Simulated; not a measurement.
# A test for a periodic distortion in a T-VSe2 monolayer in a cell of 2 units

Does a charge-density wave form in a T-VSe2 monolayer in a cell of 2 units, and how would photoemission show it?

Method: DFT, LDA, plane-wave PAW, default files, scalar-relativistic.

## 1. Set-up

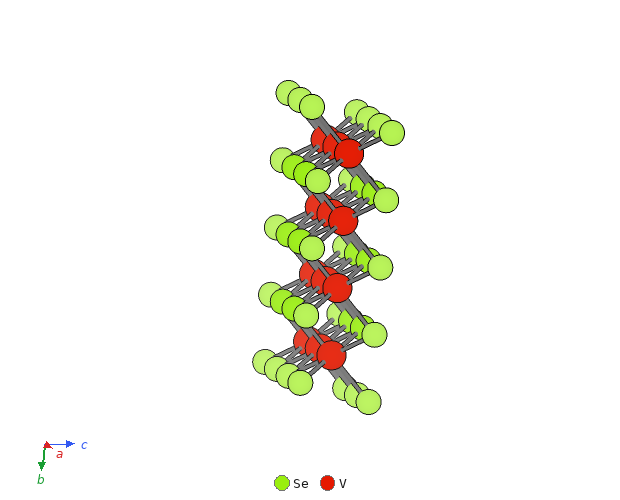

The starting structure, seen from the side, with the c axis across the page (selenium green, vanadium red). 2×3×1 cells are drawn. Some periodic images of atoms are drawn too.

The cell holds 3 atoms: 2 Se and 1 V. Its edges and angles: a = 3.355 Å, b = 3.355 Å, c = 18.067 Å, α = 90.0°, β = 90.0°, γ = 120.0°. It derives from VSe2. How the cell was made: sheets cut from a layered crystal; 1 sheet. Regions: L1, 1 atom (1 Se); L2, 1 atom (1 V); L3, 1 atom (1 Se). Vacuum lies along c.

## 2. The plain sheet

The plain sheet, as typed and not relaxed, is the reference.

input.yaml reads:

```yaml
crystal:
  lattice:
    - [3.355, 0.0, 0.0]
    - [-1.6775, 2.90551523, 0.0]
    - [0.0, 0.0, 18.067]
  atoms:
    - { symbol: Se, position: [0.333333333, 0.666666667, 0.584878508] }
    - { symbol: V, position: [0.0, 0.0, 0.5], spin: 2.0 }
    - { symbol: Se, position: [0.666666667, 0.333333333, 0.415121492] }
magnetization:
  spin_polarized: true
kpoints:
  mp_grid: { grid: [18, 18, 1] }
  band_path:
    path:
      - [0.3333333333333, 0.3333333333333, 0.0]
      - [0.0, 0.0, 0.0]
      - [0.5, 0.0, 0.0]
      - [0.3333333333333, 0.3333333333333, 0.0]
    npoints: 20
scf:
  occupations: { method: fermi_dirac, width: 0.02 }
  n_extra_bands: 8
hamiltonian:
  xc: lda
  pseudopotentials: { kind: paw }
output:
  forces: true
  write_potential: true
  volumetric_format: []
  dos:
    projected: true
    de: 0.05
    e_range: [-30, 12]
    method: { smearing: { sigma: 0.08, scheme: gaussian } }
  fatbands: true
```

Run with:

```console
> dft run input.yaml --threads 4 --pin off --max-ram 12288MiB --backend cpu --events-out ev --progress --plain --runs-dir out
```

Numbers of over 12 decimals in the logs are rounded to 6 here.

Log:

```text
scf.n_extra_bands = 8 over 23 filled bands (N_el = 45.0): the run solves 31 bands
Engine: dft, aarch64-unknown-linux-gnu
Pseudopotentials: kind: paw
Pseudopotential: Se, paw, valence charge 16, recommended cutoff 420 eV (normal), Se.paw
Pseudopotential: V, paw, valence charge 13, recommended cutoff 420 eV (normal), V.paw
Functional definition: SPW92
  exchange = slater_x
  correlation = pw_c
Crystal: 3 atoms, lattice volume = 176.117 Å³
Basis set: ecut = 420 eV, 3493 PW (Γ)
Bands: 31, of which v1, the nominal top of the filled ones, is band 23 counted from 1 (22 counted from 0)
Symmetry: 12 space group operations
Space group: P-3m1 (ITA 164), of the structure as read, at distance tolerance 5.6e-5 Å
Magnetic group: BNS 164.85 (UNI 1315), of the structure as read, at distance tolerance 5.6e-5 Å
k-points: 37 of 324
Non-local potential: Se, projectors of the file, l = 0: 2, l = 1: 2, l = 2: 3, l = 3: 1
Non-local potential: V, projectors of the file, l = 0: 3, l = 1: 2, l = 2: 3, l = 3: 1
PAW form: soft (Blöchl's): semilocal exchange-correlation on the pseudo side does not see the compensation charge
PAW frozen core: Se, regenerated for the run's functional, and the local potential with it (the file was generated under x = pbe(κ = 0.804, μ = 0.219515), c = pbe(β = 0.066725))
PAW frozen core: V, regenerated for the run's functional, and the local potential with it (the file was generated under x = pbe(κ = 0.804, μ = 0.219515), c = pbe(β = 0.066725))
PAW one-centre angular grid: Se, 590 points (default); XC on 64 Gauss nodes
PAW one-centre angular grid: V, 590 points (default); XC on 64 Gauss nodes
Initial density: superposition of atomic densities (neutral atoms: chi_scale 0, normalization atom)
Starting moments: Σ|m| = 2 μB on 1 of 3 sites
Initial wavefunctions: pseudopotential atomic-orbital guess
Functional: x = slater, c = lda
SCF iter   1: F=—  HF=-13630.029783 eV  |F-HF|=—  |Δ(HF+E_count)|=         —  Δρ=4.39e-2 (↑4.39e-2 ↓2.23e-2)  dr2=1.93e0  dr2_m=1.57e0  M=0.433 μB ∫|m|=0.541 μB  β_m=0.30  ethr=3.10e-3  ⟨swp⟩=8.9  Hψ=11485  notcnv=0  defer=1
Mixer restart at iter 1: flushing history
preconditioner: auto → LDOS  [metal: Δε(μ)=0.014 eV  Ē_g=9.961 eV  σ=0.020 eV  W_gap=0.17  n_scr=18 (ndim 8)  ℏωp=11.5 eV  f_vac=0.634  D(μ)=2.15/eV (n_scr^D=8)]
spin=Collinear: LDOS preconditioning applied to the charge; magnetization (m = ρ↑ − ρ↓) channel mixes plain (no charge-response kernel on spin).
SCF iter   2: F=—  HF=-13629.209358 eV  |F-HF|=—  |Δ(HF+E_count)|=   8.20e-1  Δρ=2.78e-2 (↑2.78e-2 ↓1.59e-2)  dr2=5.72e-1  dr2_m=6.95e-1  M=0.473 μB ∫|m|=0.600 μB  β_m=0.52  ethr=3.10e-3  ⟨swp⟩=2.0  Hψ=3458  notcnv=0  defer=290
SCF iter   3: F=—  HF=-13628.926822 eV  |F-HF|=—  |Δ(HF+E_count)|=   2.83e-1  Δρ=6.04e-3 (↑6.04e-3 ↓4.42e-3)  dr2=1.46e-2  dr2_m=3.98e-2  M=0.452 μB ∫|m|=0.583 μB  β_m=0.59  ethr=1.27e-3  ⟨swp⟩=2.0  Hψ=3023  notcnv=0  defer=290
SCF iter   4: F=—  HF=-13628.927039 eV  |F-HF|=—  |Δ(HF+E_count)|=   2.17e-4  Δρ=7.21e-4 (↑7.21e-4 ↓6.07e-4)  dr2=5.44e-4  dr2_m=3.66e-4  M=0.438 μB ∫|m|=0.558 μB  β_m=0.71  ethr=3.25e-5  ⟨swp⟩=3.0  Hψ=3506  notcnv=0  defer=292
SCF iter   5: F=—  HF=-13628.927626 eV  |F-HF|=—  |Δ(HF+E_count)|=   5.87e-4  Δρ=1.88e-4 (↑8.44e-5 ↓1.88e-4)  dr2=7.50e-5  dr2_m=1.51e-5  M=0.435 μB ∫|m|=0.549 μB  β_m=0.71  ethr=1.21e-6  ⟨swp⟩=2.6  Hψ=4354  notcnv=0  defer=292
SCF iter   6: F=—  HF=-13628.927645 eV  |F-HF|=—  |Δ(HF+E_count)|=   1.90e-5  Δρ=6.45e-5 (↑6.45e-5 ↓2.97e-5)  dr2=9.04e-6  dr2_m=2.78e-6  M=0.434 μB ∫|m|=0.546 μB  β_m=0.82  ethr=1.67e-7  ⟨swp⟩=2.2  Hψ=2992  notcnv=0  defer=292
SCF iter   7: F=—  HF=-13628.927653 eV  |F-HF|=—  |Δ(HF+E_count)|=   8.45e-6  Δρ=1.47e-5 (↑1.47e-5 ↓1.30e-5)  dr2=7.64e-7  dr2_m=2.25e-7  M=0.434 μB ∫|m|=0.545 μB  β_m=0.86  ethr=2.01e-8  ⟨swp⟩=2.1  Hψ=2861  notcnv=0  defer=292
SCF iter   8: F=—  HF=-13628.927654 eV  |F-HF|=—  |Δ(HF+E_count)|=   1.09e-6  Δρ=5.73e-6 (↑5.14e-6 ↓5.73e-6)  dr2=1.09e-8  dr2_m=4.49e-8  M=0.434 μB ∫|m|=0.545 μB  β_m=0.80  ethr=1.70e-9  ⟨swp⟩=2.6  Hψ=3525  notcnv=0  defer=292
SCF iter   9: F=—  HF=-13628.927654 eV  |F-HF|=—  |Δ(HF+E_count)|=   6.68e-9  Δρ=1.54e-6 (↑6.96e-7 ↓1.54e-6)  dr2=1.91e-9  dr2_m=1.86e-9  M=0.434 μB ∫|m|=0.545 μB  β_m=0.76  ethr=2.41e-11  ⟨swp⟩=2.6  Hψ=4193  notcnv=0  defer=292
iter 10 did not close the SCF: its close was put off for the exchange–correlation potential of the local minority spin (scf_convergence_deferred on its scf_iter line)
SCF iter  10: F=-13628.927654 eV  HF=-13628.927654 eV  |F-HF|=1.79e-9  |Δ(HF+E_count)|=  6.29e-10  Δρ=3.64e-7 (↑2.83e-7 ↓3.64e-7)  dr2=1.29e-9  dr2_m=8.03e-12  M=0.434 μB ∫|m|=0.545 μB  β_m=0.79  ethr=4.25e-12  ⟨swp⟩=14.4  Hψ=16819  notcnv=0
SCF iter  11: F=-13628.927654 eV  HF=-13628.927654 eV  |F-HF|=1.27e-11  |Δ(HF+E_count)|=   2.25e-9  Δρ=7.16e-8 (↑4.80e-8 ↓7.16e-8)  dr2=3.72e-11  dr2_m=6.04e-13  M=0.434 μB ∫|m|=0.545 μB  ethr=2.86e-12  ⟨swp⟩=6.2  Hψ=10946  notcnv=0
SCF 1 converged in 11 iterations: F = -13628.927654 eV  dr2 = 3.72e-11
  greatest PAW one-centre occupation: 1.000 electrons in one spin orbital (limit 2), on the Se atom at site 2 (counted from 0), in its partial waves of l = 2
WARN: The output density's exchange-correlation potential varies sharply where the density is thin. Do not read a vacuum level from v_tot or v_xc, or from such a field of the output density. On a cell that repeats whose density bears no net charge and no dipole along the vacuum's axis use v_es (v_loc + v_h of the components); under efield.dipole_correction with no amplitude use v_es + v_field, which holds any externa [...]
NSCF: frozen V_eff on 61 k-points
SCF converged after 11 iterations
Magnetization: 0.4339 μB (22.7170 up, 22.2830 down)
Absolute magnetization: 0.5430 μB (∫|ρ↑−ρ↓|, with the PAW one-centre terms)
Spin contamination: 0.0072 ħ² per cell (⟨S²⟩ above its minimum at these occupations)
Per-site moments (μB) at R_I (Å): [(-0.017002, 1.019103), (0.401419, 1.019103), (-0.017002, 1.019103)]
Free energy (F): -13628.927654 eV
Harris-Foulkes:  -13628.927654 eV  (|F-HF|=1.27e-11)
Internal energy: -13628.926103 eV  (E = F + TS)
E sigma→0 (E₀):  -13628.926879 eV
Entropy (-TS):   -0.001551 eV (-0.517 meV/atom)
Fermi energy:    0.059657 eV
--- Per-component energies (eV) ---
  E_band       = -1398.912048
  E_kinetic    = 574.031923
  E_local      = -36229.257898  (includes V_loc(G=0)·N_el)
  E_nonlocal   = -1219.111252
  E_hartree    = 17804.323277
  E_xc         = -336.617386
  E_vxc        = -361.960150  (∫ρ·V_xc dr)
  E_paw        = -4715.288797  (= ΣΔE_a)
  E_vpaw       = 228.740150  (= ΣTr[D̂ρ^β])
  E_aug_tail   = -0.000889  (compensation charges beyond the density's cutoff)
  E_ewald      = 10488.214045
  E_core_change = 4.780874  (= ΣΔE_core)
  E_smearing   = -0.001551  (= −TS)
  E_closure    = 0.000000  (closes the sum)
  Σ components = -13628.927654   (vs F -13628.927654, Δ=0.00e0)
--- Forces (eV/Å), atoms counted from 1 ---
  atom   1  Se     0.00000000    -0.00000000    -0.16453472
  atom   2  V      0.00000000     0.00000000     0.00000000
  atom   3  Se    -0.00000000     0.00000000     0.16453472
  max |Σ_I F_I| component: 2.78e-17 eV/Å
--- Band table (eV; the first three rows and the last of 74) ---
  k-point 0 ↑: bands = [... 19 lower, -1.8383, -0.2586, -0.2586, 0.0008, 0.8616, 0.8616, 3.4124, 3.4124, ... 4 higher]
  k-point 1 ↑: bands = [... 19 lower, -1.6639, -0.4162, -0.3585, -0.0575, 0.8236, 0.9276, 3.1685, 3.3649, ... 4 higher]
  k-point 2 ↑: bands = [... 19 lower, -1.4238, -0.9556, -0.5822, -0.1305, 0.8012, 1.0479, 2.6626, 3.2511, ... 4 higher]
  k-point 36 ↓: bands = [... 19 lower, -3.1583, -2.5499, -2.5499, 0.9163, 1.0777, 1.0777, 2.6439, 2.6439, ... 4 higher]
```

Run time: 15 s. Hardware: 4 threads of Arm Neoverse V2, shared host; peak memory 0.67 GiB.

This step gave:

```
free energy                                    : -13628.9277 eV
energy at zero smearing                        : -13628.9269 eV
smearing term TS                               : 0.001551 eV
Fermi energy                                   : 0.05966 eV
magnetization                                  : 0.4339 μB
absolute magnetization                         : 0.5430 μB
site moments                                   : -0.01700, 0.4014, -0.01700 μB
symmetry operations                            : 12
zero of energy                                 : Fermi level
share of occupied states in no projected shell : 0.0106 of the occupied states in the window
DOS at the Fermi level                         : 1.734 states/eV/cell
work function, upper face                      : 5.308 eV
work function, lower face                      : 5.308 eV
```

Electronic bands along the path, in eV, zero at the Fermi level; # counts the bands kept:

```csv
point,up #4,up #5,up #6,up #7,down #4,down #5,down #6,down #7
K,-2.69,-2.69,0.45,0.69,-2.61,-2.61,0.86,1.02
Γ,-0.32,-0.32,-0.06,0.80,0.04,0.04,0.30,0.79
M,-2.23,-1.05,-0.82,0.53,-2.21,-1.05,-0.53,0.91
K,-2.69,-2.69,0.45,0.69,-2.61,-2.61,0.86,1.02
```

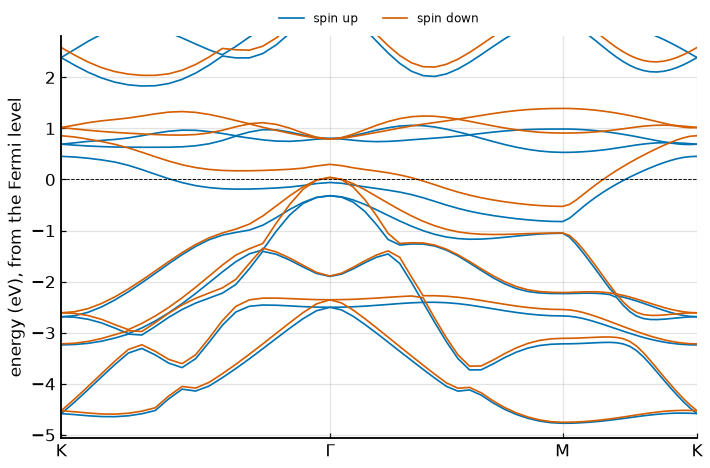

Electronic bands along the path; the two colours are the two spins.

From the Fermi level. The planar mean, electrostatic potential by z:

```csv
z (Å),"planar mean, electrostatic potential (eV)"
0,5.31
2,5.31
4,5.31
6,4.71
8,-5.20
10,-5.29
12,4.59
14,5.31
16,5.31
```

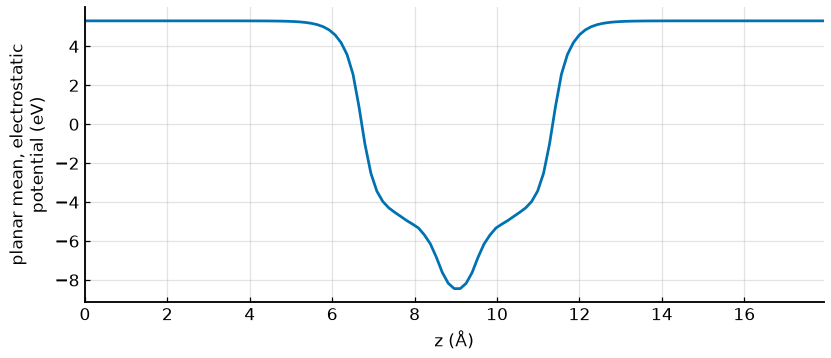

Planar mean, electrostatic potential, plotted against z.

The spectra weight each projected shell by its atomic cross section (Dirac–Hartree–Slater) and angular factor, for linear light with the analyser at 0° from the polarisation. Broadening, on top of any smearing of the DOS itself: a Gaussian of 0.15 eV and a Lorentzian of 0.1 eV plus 0.03 times the binding energy (full widths), Fermi edge at 20 K. Each atom is damped by exp[−depth/(λ cos θ)], θ = 30° from the normal, λ from the universal curve. Curves are cut 10 eV under the photon energy, above any shell that the free atom's threshold puts out of reach, or at the lower edge of the window: 11.2 eV at 21.2 eV, 16.1 eV at 60 eV, 16.1 eV at 100 eV, 16.1 eV at 1486.7 eV and 16.1 eV at 5950 eV. Dipole terms alone, which is rough above 3 keV; no background, satellites or final-state effects.

How the area divides among the shells (%):

```csv
shell,21.2 eV,60 eV,100 eV,1486.7 eV,5950 eV
Se 4s,0.0,10.5,14.0,41.5,66.3
Se 4p,86.3,4.3,6.0,53.8,31.9
V 4s,0.1,0.6,0.6,1.3,1.6
V 3d,13.6,84.6,79.3,3.3,0.2
```

This run is spin-polarised, with a net moment of 0.43 μB a cell. At the Fermi level the DOS is 1.73 states/eV a cell, and on the broadened curves V 3d holds 78 % of the total there.

(Part 1 of 3 ends here.)

[Logs are printed without paths, hosts, clocks, repeated set-up lines and the standing remarks that a program may print on its own settings, such as how far it seeks lower states.]

[Hosts, paths, dates, database ids (printed as entryN), source tags and the programs' standing remarks are cut or masked in the printed files.]

[Maps of the electrostatic potential energy from the program leave out the sawtooth potential of an applied field or a dipole correction, so their vacuum need not be flat; work functions include it.]
